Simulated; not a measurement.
# Zone-centre vibrations of RbBr

RbBr, cubic, space group Pm3̄m (No. 221), with a = 3.968 Å. The modes were computed with LDA by linear response, at the computed lattice constants. Each line is drawn with a width of 4 cm⁻¹, chosen for the plot; the lines are those of transverse modes, and the longitudinal ones of polar modes lie higher.

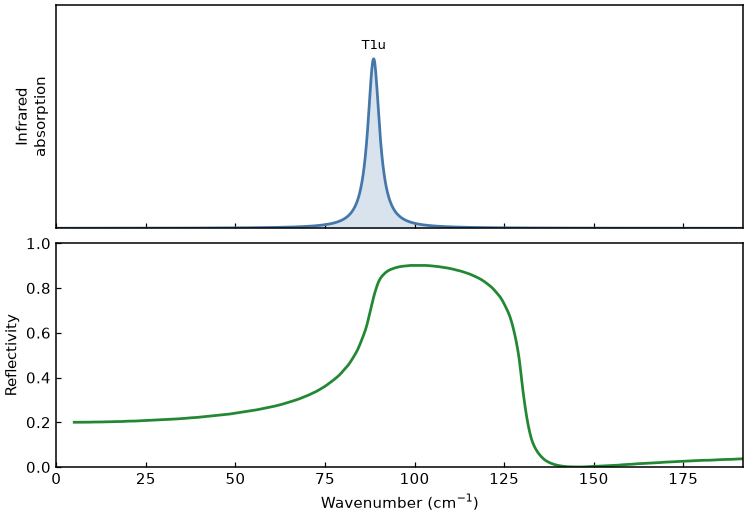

With two atoms in the primitive cell there are 3 optical modes. The two transverse ones lie at 88.6 cm⁻¹; the longitudinal one is lifted by its electric field. The vibrations raise the dielectric constant from 3.17 (electrons alone) to 6.84. By the Lyddane–Sachs–Teller relation the longitudinal partner of the single infrared mode then lies at 130 cm⁻¹. More than 80 % of the light is reflected from about 90 to 120 cm⁻¹: the reststrahlen band. The reflectivity treats each mode as an oscillator whose damping is assumed to be 2 % of its frequency. Away from the zone centre this structure has imaginary frequencies with LDA, so it isn't stable at this level.

RbBr normally takes another structure (Fm3̄m).

Cost of the run (DFPT phonons, LDA, RbBr, 2 atoms, k-mesh 8×8×8, cutoff 420 eV): 8.9 s of wall time on 4 threads of Arm Neoverse V1, shared host.
